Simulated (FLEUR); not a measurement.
# FePt: moments and energy under compression and expansion

Tetraferroplatinum (FePt), tetragonal, space group P4/mmm (No. 123); a = 2.724 Å and c = 3.720 Å. Three magnetic states were followed over a range of volumes, computed with LDA in FLEUR (10 × 10 × 10 k-points); the cell was scaled and nothing relaxed.

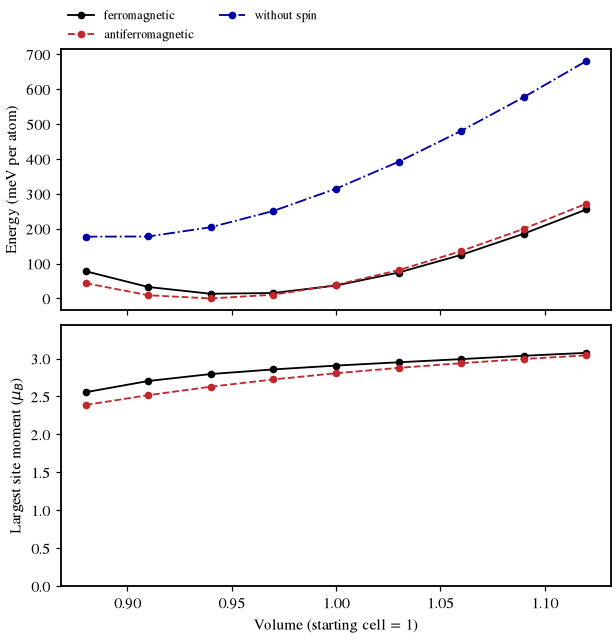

In the antiferromagnetic state all 4 magnetic neighbours at 3.85 Å are antiparallel. The lowest state changes with volume, from antiferromagnetic in small cells to ferromagnetic in large ones; the curves cross between 0.97 and 1.00. In the ferromagnetic state the largest moment grows from 2.56 to 3.08 μB as the cell expands from 0.88 to 1.12. In experiment too, the crystal is a ferromagnet.

Measured cost of this study's runs, whether or not they are used above (FLEUR, SCF, FePt), all on 4 MPI ranks of Arm Neoverse V1, shared host:

| level | atoms | k-mesh | runs | wall time |
| --- | --- | --- | --- | --- |
| LDA, LAPW, spin-polarised | 2 | 10×10×10 | 9 | 20 to 24 s each |
| LDA, LAPW, spin-polarised | 4 | 10×5×10 | 9 | 67 to 92 s each |
| LDA, LAPW | 2 | 10×10×10 | 9 | 9.2 to 13 s each |
